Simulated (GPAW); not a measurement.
# AgI: what the settings do to the optical spectrum, part 2 of 2

Settings are changed, step by step, from a base run on AgI. The cell comes from an older database entry, whose edges can differ from later determinations, mostly by under a per cent.

GPAW 26.7.0; DFT, LDA, plane-wave PAW (GPAW data sets), scalar-relativistic, RPA, optical limit.

So far, electronic dielectric constant ε∞, mean over x, y and z (by symmetry where fewer were run): step 4 (dielectric function, RPA) 5.57.

The database entry behind the starting cell differs from later determinations by our own check (about 0.3 % short), so it need not match the best structure at ambient conditions.

**8. Long-range kernel, α = 0.35 with scissors of 1 eV**

A model kernel that shifts strength to the edge, as excitons do.

This step: DFT, LDA, plane-wave PAW (GPAW data sets), scalar-relativistic, linear-response TDDFT with the long-range kernel, α = 0.35, optical limit (GPAW 26.7.0).

The input, df.py:

```python
from gpaw.response.df import DielectricFunction

df = DielectricFunction('full.gpw', frequencies={'type': 'nonlinear', 'domega0': 0.03, 'omega2': 8},
                        ecut=30,
                        eta=0.1,
                        nbands=46,
                        eshift=1,
                        txt='df.txt')
for direction in ['x']:
    df.get_dielectric_function(xc='LR0.35', direction=direction, filename=f'df_{direction}.csv')
```

On the command line:

```bash
$ OMP_NUM_THREADS=1 python df.py
```

The program printed:

```text
Using integrator: PointIntegrator
NonLinearFrequencyDescriptor(from 0.000 to 89.005 eV, 530 points)
Nonperiodic BCs:  [False False False]
Using integrator: PointIntegrator
NonLinearFrequencyDescriptor(from 0.000 to 89.005 eV, 530 points)
Nonperiodic BCs:  [False False False]

Calculating chi0 body with:
    Ground state adapter containing:
    Number of spins: 1
    Number of kpoints: 1000
    Number of irreducible kpoints: 47
    Number of completely occupied states: 12
    Number of partially occupied states: 12

    Linear response parametrization:
    q_c: [0.0, 0.0, 0.0]
[...]
Calculating chi0 optical extensions with:
    Ground state adapter containing:
    Number of spins: 1
    Number of kpoints: 1000
    Number of irreducible kpoints: 47
    Number of completely occupied states: 12
    Number of partially occupied states: 12

    Linear response parametrization:
    Number of frequency points: 530
    Planewave cutoff: 30.0
    Number of bands: 46
    Number of planewaves: 27
    Broadening (eta): 0.1
Integrating chi0 head and wings.

Symmetries of q_c:
    Direct symmetries (Uq -> q): 24
    Indirect symmetries (TUq -> q): 24
In total 48 allowed symmetries.

47 groups of equivalent kpoints. 95.3% reduction.

Integral kind: spectral function wings
```

The job ended after 12 s (1 thread of Arm Neoverse V2, shared host; peak memory 0.25 GiB).

Numbers from this step:

* electronic dielectric constant ε∞, mean over x, y and z (by symmetry where fewer were run): 5.133
* main peak of Im epsilon, first axis: 6.143 eV
* centre of weight of the strongest loss peak in the window: 17.13 eV

The Im ε has structure finer than the step of the table below, so its rows give means over 1 eV, whole bins alone (the curve runs from 0 to 29.9 eV). Peaks (eV: height): base run 1.6: 2.41, 3.3: 4.74, 3.7: 4.75, 4.6: 3.78, 5.2: 7.14, 6.4: 5.56; long-range kernel, α = 0.35 with scissors of 1 eV 2.6: 3.17, 4.3: 6.07, 4.7: 5.80, 5.6: 4.53, 6.1: 8.58, 7.4: 5.94.

The runs together. Table of Im ε by photon energy; means over each step:

| photon energy (eV) | base run | long-range kernel, α = 0.35 with scissors of 1 eV |
| --- | --- | --- |
| 1 | 0.499 | 0.0545 |
| 2 | 1.59 | 0.679 |
| 3 | 2.87 | 2.09 |
| 4 | 3.48 | 3.74 |
| 5 | 4.69 | 4.17 |
| 6 | 4.77 | 5.58 |
| 7 | 5.02 | 5.04 |
| 8 | 3.80 | 4.93 |
| 9 | 2.04 | 3.45 |
| 10 | 1.85 | 1.90 |
| 11 | 1.37 | 1.74 |
| 12 | 0.948 | 1.28 |
| 13 | 0.751 | 0.902 |
| 14 | 0.706 | 0.730 |
| 15 | 0.836 | 0.692 |
| 16 | 0.698 | 0.822 |
| 17 | 0.632 | 0.685 |
| 18 | 0.533 | 0.620 |
| 19 | 0.413 | 0.525 |
| 20 | 0.456 | 0.410 |
| 21 | 0.403 | 0.454 |
| 22 | 0.383 | 0.401 |
| 23 | 0.354 | 0.382 |
| 24 | 0.306 | 0.352 |
| 25 | 0.283 | 0.305 |
| 26 | 0.285 | 0.283 |
| 27 | 0.272 | 0.285 |
| 28 | 0.276 | 0.271 |
| 29 | 0.250 | 0.275 |

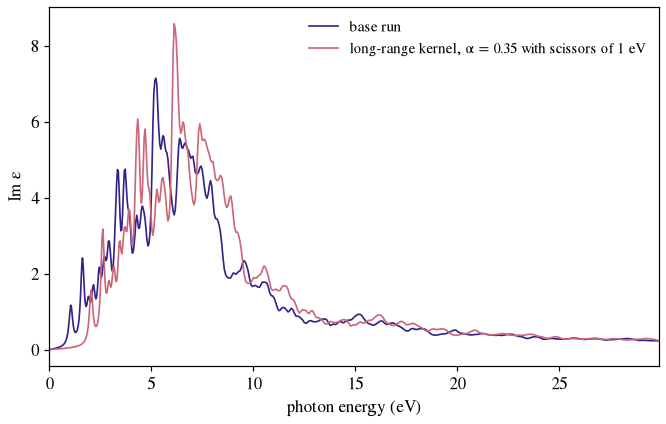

Im ε, plotted against photon energy.

ε∞ goes from 5.57 to 5.13 and the centre of weight of the strongest loss peak goes from 15.9 to 17.1 eV, at about the same cost with the bands' step included (this step alone took 12 s, against 11 s). Kernel and scissors change together here, so their effects are mixed.

**9. Cost and result**

Times include the step that made the bands; memory is that of the last step alone.

Times are for 1 thread of Arm Neoverse V2, shared host. The series side by side:

| no. | run | electronic dielectric constant ε∞, mean over x, y and z (by symmetry where fewer were run) | time | memory (GiB) |
| --- | --- | --- | --- | --- |
| 1 | dielectric function, RPA | 5.567 | 86 s | 0.25 |
| 2 | local-field cutoff, 20 eV | 5.577 | 86 s | 0.24 |
| 3 | fewer bands | 5.495 | 81 s | 0.24 |
| 4 | scissors of 2 eV | 4.164 | 86 s | 0.25 |
| 5 | long-range kernel, α = 0.35 with scissors of 1 eV | 5.133 | 86 s | 0.25 |

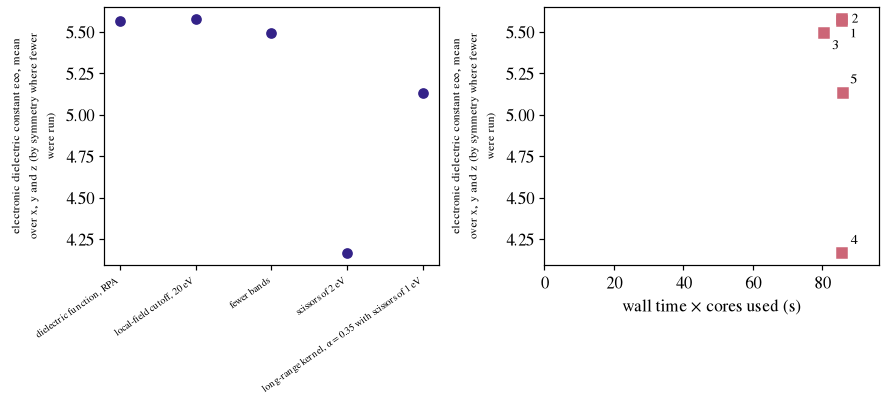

The series as plots; the last panel sets the first result against cost, with the runs numbered as in the table.

**10. Outcome**

```json
{
 "electronic dielectric constant ε∞, mean over x, y and z (by symmetry where fewer were run) (RPA)": "5.57",
 "centre of weight of the strongest loss peak in the window, first axis": "15.9 eV"
}
```

**Reading.** ε∞ moves most in “scissors of 2 eV” (-25 %), “long-range kernel, α = 0.35 with scissors of 1 eV” (-8 %) and “fewer bands” (-1 %). It changes by under 1 % in “local-field cutoff, 20 eV”. On the mesh the gap is 1.05 eV and the least direct gap 1.05 eV. Across the runs of step 9 the electronic dielectric constant ε∞, mean over x, y and z (by symmetry where fewer were run) runs from 4.16 (scissors of 2 eV) to 5.58 (local-field cutoff, 20 eV). In the base spectrum excitons and phonon-assisted transitions are missing; LDA gaps are as a rule too small, which pulls the onset down and ε∞ up. Long-range and bootstrap kernels model the attraction of electron and hole only roughly. Spin-orbit coupling is left out although heavy atoms are present. In this version of GPAW the matrix elements of the optical limit are incomplete, which can lower ε − 1 by up to a tenth where first-row anions or d states rule, and shift it by more in d metals. In the base run the sum runs over mesh points 0.17 Å⁻¹ apart with no interpolation, so peaks are partly noise of the mesh; over so small a direct gap single mesh points weigh heavily, so ε∞, n and their changes from run to run can be far off.

[Machine, clock and banner lines and Python warnings are left out of the logs.]

[Logs are printed without paths, hosts, clocks, repeated set-up lines and the standing remarks that a program may print on its own settings, such as how far it seeks lower states.]

[Hosts, paths, dates, database ids (printed as entryN), source tags and the programs' standing remarks are cut or masked in the printed files.]
